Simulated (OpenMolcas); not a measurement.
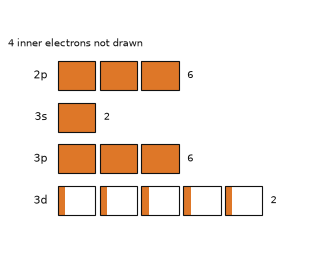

Figure 1. The outer shells of the leading configuration of the lowest level: a box for each of the 2l + 1 orbitals, shaded by the share of the shell that is filled, with the electron count at the right.

Multiconfigurational calculation for Ti²⁺

Ti²⁺, among 2 point charges of −1 e at 2.09 Å, linear (D∞h), whose field is part of the energies. Computed at this level: state-averaged CASSCF, active space 2 electrons in the shell 3d, basis ANO-RCC-VTZP, DKH2 scalar Hamiltonian, spin-orbit coupling by RASSI with atomic mean-field integrals (OpenMolcas).

**Input**
```
&GATEWAY
Coord
1

Ti 0.0 0.0 0.0
Basis=ANO-RCC-VTZP
Group=XYZ
NoMove
AngMom=0.0 0.0 0.0
AMFI
XField
1 Angstrom 0
0.000000 0.000000 2.090000 -1.000000
&SEWARD
&RASSCF
FileOrb=start.orb
Symmetry=1
Spin=3
nActEl=2 0 0
Inactive=3 6
Ras2=5 0
CIRoot=10 10 1
SDav=10
CIMx=300
Iter=120 100
PrWF=0.3
OrbListing=Nothing
MaxOrb=0
>>> COPY $Project.JobIph JOB001
&RASSCF
FileOrb=start.orb
Symmetry=1
Spin=1
nActEl=2 0 0
Inactive=3 6
Ras2=5 0
CIRoot=15 15 1
SDav=15
CIMx=300
Iter=120 100
PrWF=0.3
OrbListing=Nothing
MaxOrb=0
>>> COPY $Project.JobIph JOB002
&RASSI
NrOfJobIphs=2 10 15
1 2 3 4 5 6 7 8 9 10
1 2 3 4 5 6 7 8 9 10 11 12 13 14 15
IphNames
JOB001
JOB002
EJob
SpinOrbit
DIPRint=1.0
SOCoupling=1000.0
Subsets=2
Property=9
'ANGMOM' 1 'ANGMOM' 2 'ANGMOM' 3 'MLTPL  1' 1 'MLTPL  1' 2 'MLTPL  1' 3
'AMFI' 1 'AMFI' 2 'AMFI' 3
SOProperty=3
'ANGMOM' 1 'ANGMOM' 2 'ANGMOM' 3
```

The file start.orb holds starting orbitals from an earlier step. A driver script formed the levels outside the program, from RASSI's spin-orbit matrix and the active-space energies, averaged over the components of each term or state.

Hardware: 1 thread of Intel Xeon (Granite Rapids), 64 GiB of memory available, shared host.

Run as:
```bash
OMP_NUM_THREADS=1 MOLCAS_MEM=1689 MOLCAS_PROJECT=a pymolcas a.inp > a.log  # once for each step of the input, in one work folder
```

**Output (extracts)**
```
--- SEWARD ---
Basis set label: TI.ANO-RCC...6S5P3D2F1G.

      Electronic valence basis set:
      ------------------
      Associated Effective Charge  22.000000 au
      Associated Actual Charge     22.000000 au
      Nuclear Model: Point charge

      Shell  nPrim  nBasis  Cartesian Spherical Contaminant
         s      21       6        X
         p      15       5        X
         d      10       3                 X
         f       6       2                 X
         g       4       1                 X
                  Relativistic Douglas-Kroll-Hess integrals:
                    - DKH order of Hamiltonian: 2
                    - DKH order of Properties : 0
                  Atomic mean-field integrals
--- RASSCF ---
Wave function specifications:
      -----------------------------

      Number of closed shell electrons          18
      Number of electrons in active shells       2
      Max number of holes in RAS1 space          0
      Max nr of electrons in RAS3 space          0
      Number of inactive orbitals                9
      Number of active orbitals                  5
      Number of secondary orbitals              45
      Spin quantum number                      1.0
      State symmetry                             1
Orbital specifications:
      -----------------------

      Symmetry species                           1   2
                                                ag  au
      Frozen orbitals                            0   0
      Inactive orbitals                          3   6
      Active orbitals                            5   0
      RAS1 orbitals                              0   0
      RAS2 orbitals                              5   0
      RAS3 orbitals                              0   0
      Secondary orbitals                        22  23
      Deleted orbitals                           0   0
      Number of basis functions                 30  29
      Number of CSFs                            10
      Number of root(s) required                10
      Iter CI   SX   CI       RASSCF       Energy    max ROT     max BLB   max BLB  Level Ln srch  Step   QN
          iter iter root      energy       change     param      element    value   shift minimum  type update
 Nr of preliminary CI iterations:   1
        1   1   10    0  -853.03604807    0.00E+00   1.04E-01*   6  12 2 -7.16E-02*  0.48   0.00    SX    NO
        2   1   10    0  -853.05796258   -2.19E-02*  5.65E-02    4  10 2  3.75E-02*  0.52   0.00    SX    NO
        3   1    9    0  -853.06075252   -2.79E-03*  3.81E-02    6   9 1  7.96E-03*  0.51   0.00    SX    NO
        4   1    9    0  -853.06154206   -7.90E-04*  2.75E-02    6   9 1  5.53E-03*  0.50   0.00    SX    NO
        5   1    8    0  -853.06188734   -3.45E-04*  3.79E-02    6   9 1  3.96E-03*  0.50   2.50    LS   YES
        6   1    8    0  -853.06216188   -2.75E-04*  2.41E-02    4  10 2 -3.37E-03*  0.49   1.67    LS   YES
        7   1    9    0  -853.06221468   -5.28E-05*  8.44E-03    4  10 2 -5.79E-03*  0.49   1.06    QN   YES
        8   1    8    0  -853.06226211   -4.74E-05*  5.62E-03    4  10 2 -1.57E-03*  0.49   1.68    LS   YES
        9   1    8    0  -853.06227131   -9.20E-06* -1.49E-03    6  12 2  1.50E-03*  0.48   1.01    QN   YES
       10   1    7    0  -853.06227513   -3.82E-06* -1.84E-04    4   7 2  1.92E-04*  0.48   1.00    QN   YES
       11   1    5    0  -853.06227521   -7.22E-08*  5.81E-05    5   8 2  4.93E-05   0.48   1.32    QN   YES
       12   1    4    0  -853.06227521   -5.55E-09  -5.31E-06    6  19 1 -2.36E-06   0.48   1.03    QN   YES
      Convergence after 12 iterations
       13   1    4    0  -853.06227521   -4.67E-11  -5.31E-06    3   6 1  5.49E-07   0.48   1.03    QN   YES
      Natural orbitals and occupation numbers for root  1
      sym 1:   0.500000   0.500000  -0.000000   0.500000   0.500000
      Natural orbitals and occupation numbers for root  2
      sym 1:   0.500000   0.500000   0.000000   0.500000   0.500000
      Natural orbitals and occupation numbers for root  3
      sym 1:   0.669797   0.669797  -0.000000   0.330203   0.330203
::    RASSCF root number  1 Total energy:   -853.08922983
::    RASSCF root number  2 Total energy:   -853.08922983
::    RASSCF root number  3 Total energy:   -853.08514260
::    RASSCF root number  4 Total energy:   -853.07889080
::    RASSCF root number  5 Total energy:   -853.07889080
::    RASSCF root number  6 Total energy:   -853.07846321
::    RASSCF root number  7 Total energy:   -853.07846321
::    RASSCF root number  8 Total energy:   -853.03404441
::    RASSCF root number  9 Total energy:   -853.00519870
::    RASSCF root number 10 Total energy:   -853.00519870
--- RASSCF ---
Wave function specifications:
      -----------------------------

      Number of closed shell electrons          18
      Number of electrons in active shells       2
      Max number of holes in RAS1 space          0
      Max nr of electrons in RAS3 space          0
      Number of inactive orbitals                9
      Number of active orbitals                  5
      Number of secondary orbitals              45
      Spin quantum number                      0.0
      State symmetry                             1
Orbital specifications:
      -----------------------

      Symmetry species                           1   2
                                                ag  au
      Frozen orbitals                            0   0
      Inactive orbitals                          3   6
      Active orbitals                            5   0
      RAS1 orbitals                              0   0
      RAS2 orbitals                              5   0
      RAS3 orbitals                              0   0
      Secondary orbitals                        22  23
      Deleted orbitals                           0   0
      Number of basis functions                 30  29
      Number of CSFs                            15
      Number of root(s) required                15
      Iter CI   SX   CI       RASSCF       Energy    max ROT     max BLB   max BLB  Level Ln srch  Step   QN
          iter iter root      energy       change     param      element    value   shift minimum  type update
 Nr of preliminary CI iterations:   1
        1   1    9    0  -853.00477571    0.00E+00  -1.51E-02    5  13 1 -5.79E-03*  0.48   0.00    SX    NO
        2   1    9    0  -853.00550924   -7.34E-04*  6.85E-03    5  10 2 -7.73E-03*  0.47   0.00    SX    NO
        3   1    8    0  -853.00563301   -1.24E-04*  5.18E-03    4  11 2 -1.76E-03*  0.47   0.00    SX    NO
        4   1    8    0  -853.00566745   -3.44E-05*  3.69E-03    6  12 2 -1.18E-03*  0.47   0.00    SX    NO
        5   1    7    0  -853.00568134   -1.39E-05*  5.44E-03    6  12 2 -5.44E-04*  0.47   2.50    LS   YES
        6   1    7    0  -853.00569211   -1.08E-05* -3.52E-03    4  11 2  4.67E-04*  0.46   1.43    QN   YES
        7   1    7    0  -853.00569514   -3.03E-06*  1.22E-03    5  10 2  2.56E-04*  0.46   1.37    QN   YES
        8   1    7    0  -853.00569577   -6.27E-07* -1.28E-04    5  10 2  1.09E-04*  0.46   1.21    QN   YES
        9   1    5    0  -853.00569582   -4.44E-08*  4.93E-05    4   8 2 -1.06E-05   0.46   1.09    QN   YES
       10   1    3    0  -853.00569582   -8.41E-10   5.52E-06    4   8 2 -2.25E-06   0.46   1.04    QN   YES
      Convergence after 10 iterations
       11   1    3    0  -853.00569582   -8.07E-12   5.52E-06    6  12 2 -6.33E-07   0.46   1.04    QN   YES
      Natural orbitals and occupation numbers for root  1
      sym 1:   0.125362   0.125362   0.761195   0.226885   0.761195
      Natural orbitals and occupation numbers for root  2
      sym 1:   0.000000   0.000000   1.000000   0.000000   1.000000
      Natural orbitals and occupation numbers for root  3
      sym 1:   0.000000  -0.000000   1.000000  -0.000000   1.000000
::    RASSCF root number  1 Total energy:   -853.04960265
::    RASSCF root number  2 Total energy:   -853.03993975
::    RASSCF root number  3 Total energy:   -853.03993975
::    RASSCF root number  4 Total energy:   -853.03867943
::    RASSCF root number  5 Total energy:   -853.03867943
::    RASSCF root number  6 Total energy:   -853.01946706
::    RASSCF root number  7 Total energy:   -853.01946706
::    RASSCF root number  8 Total energy:   -853.01234683
::    RASSCF root number  9 Total energy:   -853.01234683
::    RASSCF root number 10 Total energy:   -852.99173203
::    RASSCF root number 11 Total energy:   -852.99173203
::    RASSCF root number 12 Total energy:   -852.98236967
::    RASSCF root number 13 Total energy:   -852.98236967
::    RASSCF root number 14 Total energy:   -852.97744389
::    RASSCF root number 15 Total energy:   -852.88932116
--- RASSI ---
SPIN-FREE ENERGIES:
  (Shifted by EMIN (a.u.) =       -853.0892298305)

 SF State       Relative EMIN(au)   Rel lowest level(eV)    D:o, cm**(-1)      L_eff

     1             0.0000000000        0.0000000000              0.0000         3.0
     2             0.0000000000        0.0000000000              0.0000         3.0
     3             0.0040872353        0.1112193384            897.0445         2.6
     4             0.0103390302        0.2813393444           2269.1548         2.9
     5             0.0103390302        0.2813393444           2269.1548         2.9
     6             0.0107666178        0.2929745961           2362.9995         2.9
     7             0.0107666178        0.2929745961           2362.9995         2.9
    11             0.0396271817        1.0783105459           8697.1611         2.0
    12             0.0492900840        1.3412515138          10817.9230         4.0
    13             0.0492900840        1.3412515138          10817.9230         4.0
    14             0.0505503990        1.3755464315          11094.5302         2.0
    15             0.0505503990        1.3755464315          11094.5302         2.0
     8             0.0551854158        1.5016716657          12111.7988         1.5
    16             0.0697627660        1.8983415711          15311.1573         2.1
    17             0.0697627660        1.8983415711          15311.1573         2.1
    18             0.0768830023        2.0920930718          16873.8686         4.0
    19             0.0768830023        2.0920930718          16873.8686         4.0
    10             0.0840311256        2.2866034151          18442.7003         1.1
     9             0.0840311256        2.2866034151          18442.7003         1.1
    20             0.0974978002        2.6530502981          21398.2937         3.8
    21             0.0974978002        2.6530502981          21398.2937         3.8
    22             0.1068601591        2.9078130645          23453.0940         3.8
    23             0.1068601591        2.9078130645          23453.0940         3.8
    24             0.1117859409        3.0418504136          24534.1782         3.7
    25             0.1999086715        5.4397920747          43874.8820         0.2
     Dipole printing threshold changed to   1.00000000E+00
Eigenvalues of complex Hamiltonian:
   -----------------------------------
  (Shifted by EMIN (a.u.) =       -853.0892298305)

 SO State       Relative EMIN(au)   Rel lowest level(eV)    D:o, cm**(-1)     J-value

     1            -0.0008687062        0.0000000000              0.0000         1.4
     2            -0.0008687062        0.0000000000              0.0000         1.4
     3            -0.0000211375        0.0230635185            186.0198         1.7
     4            -0.0000211375        0.0230635185            186.0198         1.7
     5             0.0008349978        0.0463601465            373.9198         1.5
     6             0.0008349978        0.0463601465            373.9198         1.5
     7             0.0039346175        0.1307050967           1054.2077         2.7
     8             0.0040247354        0.1331573297           1073.9863         2.7
     9             0.0040247354        0.1331573297           1073.9863         2.7
    10             0.0096781462        0.2869944741           2314.7665         2.0
    11             0.0096781462        0.2869944741           2314.7665         2.0
    12             0.0100723495        0.2977212920           2401.2842         2.9
    13             0.0100824911        0.2979972602           2403.5100         2.1
    14             0.0100824911        0.2979972602           2403.5100         2.1
    15             0.0101894325        0.3009072835           2426.9809         3.1
    16             0.0109148966        0.3206481666           2586.2019         3.4
    17             0.0109148966        0.3206481666           2586.2019         3.4
    18             0.0113033534        0.3312186159           2671.4583         3.3
    19             0.0113033534        0.3312186159           2671.4583         3.3
    20             0.0113348380        0.3320753539           2678.3684         2.5
    21             0.0113348380        0.3320753539           2678.3684         2.5
    22             0.0396447115        1.1024262573           8891.6674         2.0
    23             0.0492964880        1.3650644752          11009.9875         1.6
    24             0.0492964880        1.3650644752          11009.9875         1.6
    25             0.0504851628        1.3974099640          11270.8715         1.8
    26             0.0504851628        1.3974099640          11270.8715         1.8
    27             0.0551865783        1.5253419980          12302.7129         2.0
    28             0.0552619558        1.5273931247          12319.2564         1.8
    29             0.0552619558        1.5273931247          12319.2564         1.8
    30             0.0697339365        1.9211957804          15495.4890         1.2
    31             0.0697339365        1.9211957804          15495.4890         1.2
    32             0.0768872964        2.1158486194          17065.4700         2.8
    33             0.0768872964        2.1158486194          17065.4700         2.8
    34             0.0837446276        2.3024461075          18570.4802         1.2
    35             0.0837464296        2.3024951436          18570.8757         1.1
    36             0.0840386649        2.3104472690          18635.0140         1.4
    37             0.0840386649        2.3104472690          18635.0140         1.4
    38             0.0843477824        2.3188587863          18702.8574         1.2
    39             0.0843477824        2.3188587863          18702.8574         1.2
    40             0.0975084574        2.6769789978          21591.2917         3.3
    41             0.0975084574        2.6769789978          21591.2917         3.3
Weights of the five most important spin-orbit-free states for each spin-orbit state.

 SO State  Total energy (au)           Spin-free states, spin, and weights
 -------------------------------------------------------------------------------------------------------
    1        -0.000869       1 1.0  0.4991    2 1.0  0.4991    7 1.0  0.0016    6 1.0  0.0002   17 0.0  0.0001
    2        -0.000869       2 1.0  0.4991    1 1.0  0.4991    6 1.0  0.0016    7 1.0  0.0002   16 0.0  0.0001
    3        -0.000021       2 1.0  0.4991    1 1.0  0.4991    7 1.0  0.0009    6 1.0  0.0009   19 0.0  0.0000
    4        -0.000021       1 1.0  0.4991    2 1.0  0.4991    7 1.0  0.0009    6 1.0  0.0009   18 0.0  0.0000
    5         0.000835       2 1.0  0.4999    1 1.0  0.4999   13 0.0  0.0001   12 0.0  0.0001   25 0.0  0.0000
    6         0.000835       2 1.0  0.4999    1 1.0  0.4999   12 0.0  0.0001   13 0.0  0.0001   25 0.0  0.0000
    7         0.003935       3 1.0  0.9786    4 1.0  0.0103    5 1.0  0.0103   11 0.0  0.0007   24 0.0  0.0000
    8         0.004025       3 1.0  0.9901    4 1.0  0.0055    5 1.0  0.0042    7 1.0  0.0000    6 1.0  0.0000
    9         0.004025       3 1.0  0.9901    5 1.0  0.0055    4 1.0  0.0042    7 1.0  0.0000    6 1.0  0.0000
   10         0.009678       7 1.0  0.2859    6 1.0  0.2859    5 1.0  0.2377    4 1.0  0.1849    3 1.0  0.0052
   11         0.009678       7 1.0  0.2859    6 1.0  0.2859    4 1.0  0.2377    5 1.0  0.1849    3 1.0  0.0052
   12         0.010072       4 1.0  0.5000    5 1.0  0.5000   10 1.0  0.0000    9 1.0  0.0000    6 1.0  0.0000
```

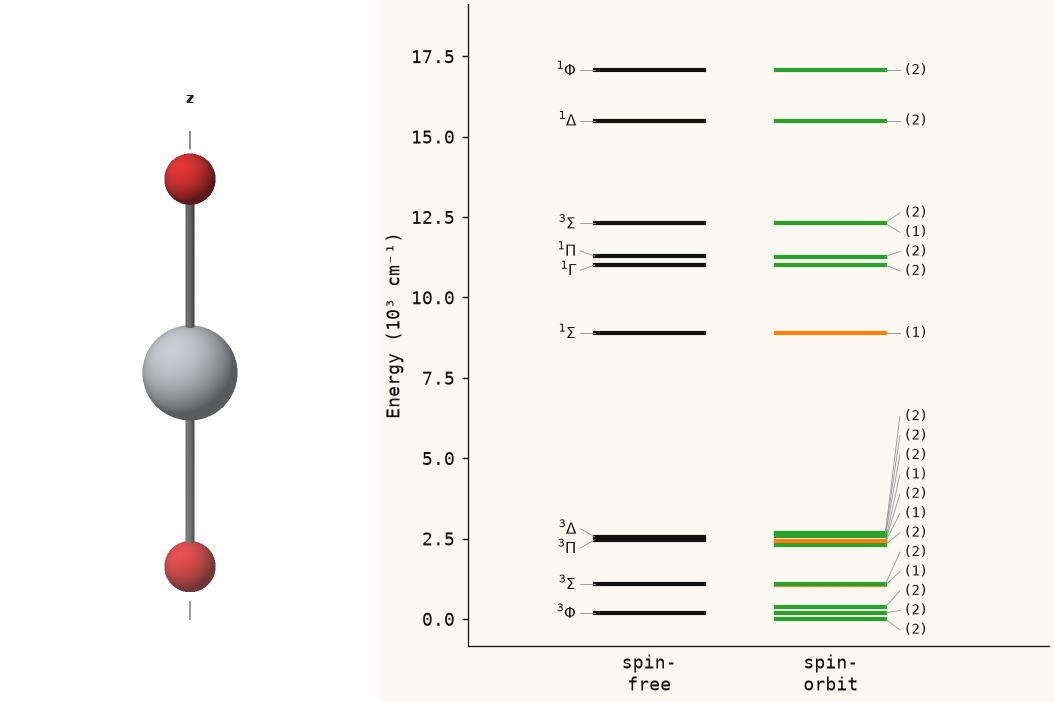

Figure 2. Ti²⁺ (3d²) among 2 point charges of −1 e at 2.09 Å, arranged as: linear (D∞h), with its levels. Labels give the representation in O, Td, D4 or D3 as the site allows (double group for half-integer spin) where it could be assigned and, in brackets, the degeneracy; spin-free states, where drawn, share the zero of the spin-orbit levels. The ground level is doubly degenerate, 100 % from states of spin multiplicity 3. Its principal g values are 0.00, 0.00 and 2.00, easy-axis. The next level lies at 186 cm⁻¹. The lowest spin-free state is ³Φ, from the free-ion F term; of the same spin there follow at 897 cm⁻¹ (³Σ), 2,270 cm⁻¹ (³Π) and 2,360 cm⁻¹ (³Δ) above it.

**Results in brief**

| quantity | value |
| --- | --- |
| outcome | converged |
| energy of the lowest spin-free term | −853.08923 hartree |
| energy of the lowest spin-orbit level | −853.09010 hartree |
| largest spread among components of a term | 0.0 cm⁻¹ |
| wall time | 3.6 s |

**Notes**

Without dynamic correlation the splittings between terms come out too large, often by 20 to 50 %. Limits: point charges lack covalency, field too small at true ligand charges.
